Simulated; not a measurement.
# Neighbours in Mg, shell by shell

Mg, hexagonal, space group P6₃/mmc (No. 194), with a = 3.175 Å and c = 5.151 Å. The picture shows the structure after relaxing cell and atoms with PBEsol.

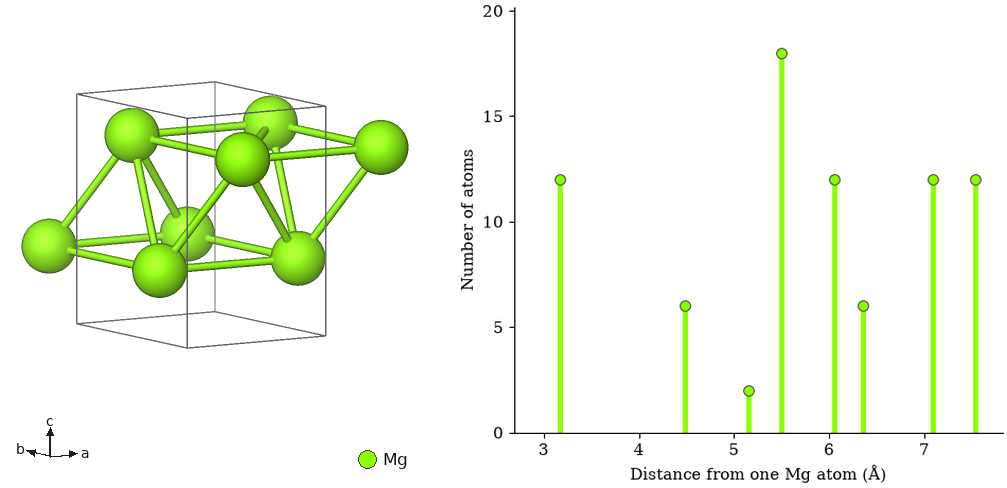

Counting outward from one Mg, the atoms come in shells: 12 Mg at 3.17 Å, 6 Mg at 4.48 Å, 2 Mg at 5.15 Å and 18 Mg at 5.49 Å. A pair distribution function has its peaks at these distances, each broadened by the atoms' motion.

```
distance (Å)  element  atoms
       3.168       Mg     12
       4.480       Mg      6
       5.151       Mg      2
       5.494       Mg     18
       6.051       Mg     12
       6.349       Mg      6
       7.093       Mg     12
       7.535       Mg     12
```

The run (cell relaxation, PBEsol, Mg, 2 atoms, k-mesh 15×15×6, cutoff 420 eV) took 30 s on 4 threads of Arm Neoverse V2, shared host.
